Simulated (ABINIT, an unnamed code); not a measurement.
# Al3BC (P6_3/mmc): Bethe-Salpeter spectra with ABINIT, part 3 of 3

Wanted: excitons and ε₂ of Al3BC (P6_3/mmc), with cost.

ABINIT 10.8.3 and the unnamed code; PBEsol and many-body steps on it, plane waves. Known limits of the many-body steps: not at the basis limit; coarse k mesh; bindings not settled in the k mesh.

So far. Step 12 (Empty states on the mesh, 6×6×2 mesh, 38 bands): On this mesh the gap is 0.577 eV.

## (14) Window without empty bands

Level of this step: Bethe-Salpeter equation on PBEsol with a scissors shift, plane waves, norm-conserving pseudopotentials (ABINIT).

run.abi reads:

```
acell 3*1.0 Angstrom
rprim 
  3.481176662135 0.000000000017 0.000000000000
  -1.740588331082 3.014787424462 0.000000000000
  0.000000000000 0.000000000000 11.468372060000
ntypat 3
znucl 13 5 6
natom 10
typat 1 1 1 1 1 1 2 2 3 3
xred 
  0.666666666667 0.333333333333 0.924244960000
  0.333333333333 0.666666666667 0.075755040000
  0.333333333333 0.666666666667 0.424244960000
  0.666666666667 0.333333333333 0.575755040000
  0.000000000000 0.000000000000 0.750000000000
  0.000000000000 0.000000000000 0.250000000000
  0.000000000000 0.000000000000 0.000000000000
  0.000000000000 0.000000000000 0.500000000000
  0.333333333333 0.666666666667 0.250000000000
  0.666666666667 0.333333333333 0.750000000000
pp_dirpath "pseudos"
pseudos "Al.upf, B.upf, C.upf"
ecut 37
ngkpt 3 3 1
nshiftk 1
shiftk 0 0 0
kptopt 1
chksymbreak 0
istwfk *1
occopt 1
irdwfk 1
optdriver 99
bs_calctype 1
mbpt_sciss 0.343 eV
bs_loband 12
nband 16
bs_exchange_term 1
bs_coulomb_term 11
bs_coupling 0
bs_algorithm 1
bs_freq_mesh 0 5 0.05 eV
zcut 0.15 eV
ecuteps 3.6
ecutwfn 18.5
inclvkb 2
irdscr 1
indata_prefix "in"
outdata_prefix "out"
tmpdata_prefix "tmp"
```

The run is started by

```
$ OMP_NUM_THREADS=1 mpirun -n 4 abinit run.abi > log
```

Numbers of over 12 decimals in the logs are rounded to 6 here.

The program printed:

```text
.Version 10.8.3 of ABINIT. v10.8.2 released Aug 2026.

 Symmetries : space group P6_3/m m c (#194); Bravais hP (primitive hexag.)
================================================================================
 Values of the parameters that define the memory need of the present run
     intxc =       0    ionmov =       0      iscf =       7    lmnmax =       6
     lnmax =       6     mgfft =      90  mpssoang =       3    mqgrid =    4197
     natom =      10  nloc_mem =       1    nspden =       1   nspinor =       1
    nsppol =       1      nsym =      24    n1xccc =    2501    ntypat =       3
    occopt =       1   xclevel =       2
-    mband =          16        mffmem =           1         mkmem =           1
       mpw =        3097          nfft =       65610          nkpt =           3
================================================================================
  Rough estimation (10% accuracy) of disk space for files :
================================================================================

--------------------------------------------------------------------------------
------------- Echo of variables that govern the present computation ------------
--------------------------------------------------------------------------------
 -outvars: echo values of preprocessed input variables --------
            acell      1.8897261259E+00  1.8897261259E+00  1.8897261259E+00 Bohr

     bs_algorithm           1
     bs_freq_mesh      0.00000000E+00  1.83746611E-01  1.83746611E-03 Hartree
        bs_loband          12
      chksymbreak           0
             ecut      1.85000000E+01 Hartree
          ecuteps      3.60000000E+00 Hartree
          ecutwfn      1.85000000E+01 Hartree
-          fftalg         312
           irdscr           1
[...]
nproj     2     2     0
  pspatm : epsatm=    3.20154509
         --- l  ekb(1:nproj) -->
[...]
pspatm: atomic psp has been read  and splines computed

- C Generated using ONCVPSP code by D. R. Hamann
-  6.00000   4.00000  180301                  znucl, zion, pspdat
12 -116133 1 -1 1248                          pspcod,pspxc,lmax,lloc,mmax
     nproj     2     2     0
  pspatm : epsatm=    4.34909242
         --- l  ekb(1:nproj) -->
             0    6.468939    0.390031
             1   -4.179695   -0.878453
 pspatm: atomic psp has been read  and splines computed

   6.14778627E+02                                ecore*ucvol(ha*bohr**3)
--------------------------------------------------------------------------------

 ==== K-mesh for the wavefunctions ====
 Number of points in the irreducible wedge :     3
 Reduced coordinates and weights :

     1)     0.00000000E+00  0.00000000E+00  0.00000000E+00       0.11111
     2)     3.33333333E-01  0.00000000E+00  0.00000000E+00       0.66667
     3)     3.33333333E-01  3.33333333E-01  0.00000000E+00       0.22222

 Together with 24 symmetry operations and time-reversal symmetry
 yields     9 points in the full Brillouin Zone.

 ==== Q-mesh for the screening function ====
 Number of points in the irreducible wedge :     3
 Reduced coordinates and weights :

     1)     0.00000000E+00  0.00000000E+00  0.00000000E+00       0.11111
     2)     3.33333333E-01  0.00000000E+00  0.00000000E+00       0.66667
     3)     3.33333333E-01  3.33333333E-01  0.00000000E+00       0.22222

 Together with 24 symmetry operations and time-reversal symmetry
 yields     9 points in the full Brillouin Zone.

--- !ERROR
message: |
    BSp%nbnds cannot be smaller than homo
    while BSp%nbnds = 16 and Dtset%nelect =    32.00

--- !ERROR
message: |
    BSp%nbnds cannot be smaller than homo
    while BSp%nbnds = 16 and Dtset%nelect =    32.00

--- from the log ---
#8  0xb32efd5b206f in ???
#9  0xffffffffffffffff in ???
#7  0x5fd1cffa6657 in __libc_start_main_impl
#8  0xbd7455ed206f in ???
#9  0xffffffffffffffff in ???
    BSp%nbnds cannot be smaller than homo
    while BSp%nbnds = 16 and Dtset%nelect =    32.00
```

The run stopped with an error.

The program's words: #7  0x5fd1cffa6657 in __libc_start_main_impl BSp%nbnds cannot be smaller than homo while BSp%nbnds = 16 and Dtset%nelect =    32.00

The fault put into this input: window without empty bands.

## (15) The runs together

| run | mesh | transitions | broadening (eV) | direct gap (eV) | lowest state (eV) | binding (eV) | mesh cell's term (eV) | tallest peak (eV) | height |
| --- | --- | --- | --- | --- | --- | --- | --- | --- | --- |
| excitons | 3×3×1 | 1089 | 0.15 | 1.953 | 1.765 | 0.188 | 0.223 | 3.85 | 66.3 |
| triplet (no exchange term) | 3×3×1 | 405 | 0.15 | 1.953 | 1.744 | 0.209 | 0.223 | - | - |
| beyond Tamm-Dancoff | 3×3×1 | 405 | 0.15 | 1.953 | 1.770 | 0.183 | 0.223 | 3.85 | 58.0 |
| model screening | 3×3×1 | 1089 | 0.15 | 1.953 | - | - | 0.337 | 3.75 | 62.7 |
| denser, shifted k mesh (6×6×2) | 6×6×2 | 6480 | 0.15 | 2.283 | - | - | 0.169 | 4.05 | 21.9 |
| denser, shifted k mesh (6×6×2) | 6×6×2 | 6480 | 0.15 | 2.283 | - | - | 0.169 | 4.05 | 21.9 |

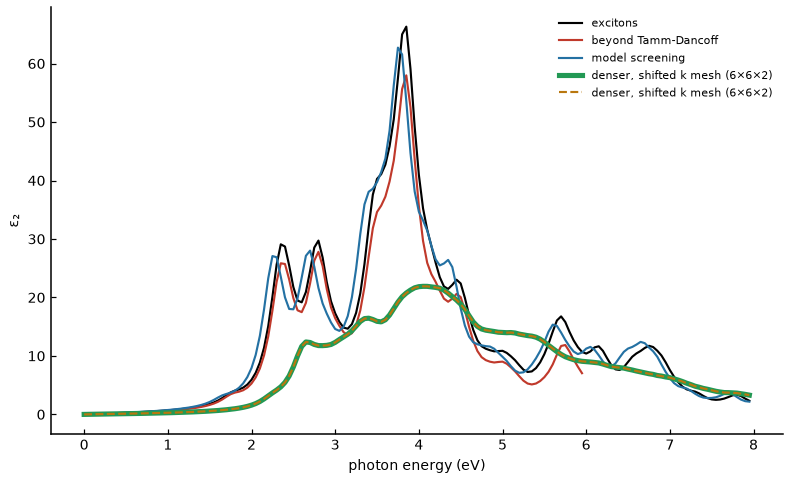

The spectra of the runs.

## (16) Outcome

```json
{
 "excitons": "lowest state 1.765 eV (not settled in the k mesh)",
 "triplet (no exchange term)": "lowest state 1.744 eV (not settled in the k mesh)",
 "beyond Tamm-Dancoff": "lowest state 1.770 eV (not settled in the k mesh)",
 "model screening": "tallest peak 3.8 eV",
 "denser, shifted k mesh (6×6×2)": "tallest peak 4.0 eV"
}
```

In words: On the 3×3×1 mesh the lowest exciton lies at 1.765 eV, 0.188 eV below the direct gap; one cell of the mesh carries a screened Coulomb term of 0.22 eV by a cubic estimate, rough for this lattice, so this binding is not shown settled. Triplet (no exchange term), against «excitons (3×3×1)»: the lowest state moves by −0.020 eV (keys changed: bs_loband, nband, bs_exchange_term and bs_freq_mesh). Triplets are dark. Beyond Tamm-Dancoff, against «excitons (3×3×1)»: the lowest state stays within 0.01 eV (keys changed: bs_loband, nband, bs_coupling and bs_freq_mesh). Model screening, against «excitons (3×3×1)»: the tallest peak goes from 3.85 eV to 3.75 eV (keys changed: bs_coulomb_term, bs_algorithm, irdscr, mdf_epsinf, irdden, bs_haydock_niter and bs_haydock_tol). Denser, shifted k mesh (6×6×2), against «model screening (3×3×1)»: the tallest peak goes from 3.75 eV to 4.05 eV (keys changed: ngkpt, shiftk, kptopt, bs_loband, nband, ecuteps and the band window). Denser, shifted k mesh (6×6×2), against «denser, shifted k mesh (6×6×2)»: the tallest peak stays. For «beyond Tamm-Dancoff» the program prints the energy to 0.01 eV alone, so further digits and smaller shifts mean nothing. A rigid shift treats all transitions alike. In the G0W0 table the openings from the upper filled bands to the empty bands at the same k run from +0.40 to +0.48 eV (median +0.43), where the shift is +0.34 eV, so peaks stand off by such differences. Lines within a few meV of each other can be one level split by numerical noise, or distinct levels. Screening is static and electronic alone, and only transitions inside the band window count. The 3×3×1 mesh is coarse for this cell, which bears on the long-range parts of exchange and screening.

[Paths, hosts, dates, memory and timing lines, banners, echoed tables and standing remarks are left out of the program output.]

[Logs are printed without paths, hosts, clocks, repeated set-up lines and the standing remarks that a program may print on its own settings, such as how far it seeks lower states.]

[Runs of the session that timed out or met a known fault of the program may be left out.]

[Hosts, paths, dates, database ids (printed as entryN), source tags and the programs' standing remarks are cut or masked in the printed files.]

[G0W0 gaps are taken among the corrected bands and points alone; a level outside them can change the order at an edge.]

[Where the unnamed code stands beside ABINIT at settings called matched, ABINIT's density can come from a denser mesh and the files from another edition; pairs whose starting gaps differed by over 0.03 eV were left out, so agreement reads better than it is.]
